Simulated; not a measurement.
# How the atoms sit in AlCl₃

AlCl₃ in the monoclinic space group C2/m, a = 5.934 Å, b = 10.275 Å, c = 6.547 Å and β = 107.0°. Cell and atoms were relaxed with PBEsol.

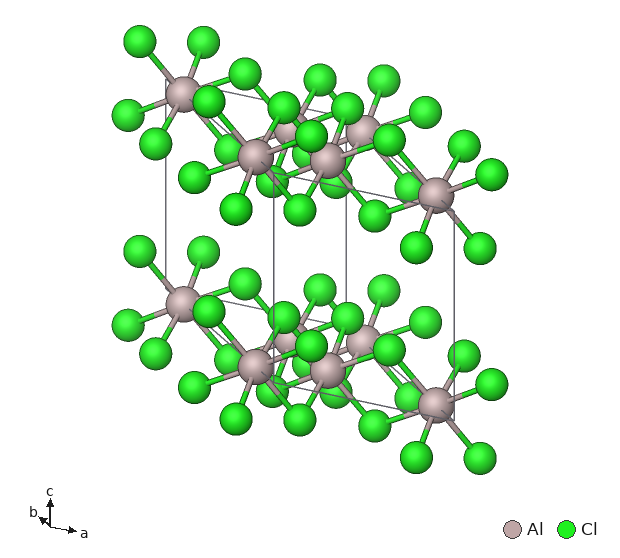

Thin lines mark the conventional cell. Atoms beyond the cell are drawn where they complete the neighbours of those inside.

**How many Cl atoms surround each Al, and how are they arranged?** Six Cl, at the corners of an octahedron, 2.32 Å away.

**And seen from Cl: to which atoms is it bound?** To two Al.

**Which formula do these two numbers give?** Each Al has 6 bonds to Cl and each Cl has 2 to Al, so there are 6/2 = 3 Cl for each Al: AlCl₃.

The run (cell relaxation, PBEsol, AlCl3, 8 atoms, k-mesh 4×4×3, cutoff 420 eV) took 10 s on 4 threads of Arm Neoverse V1, shared host.
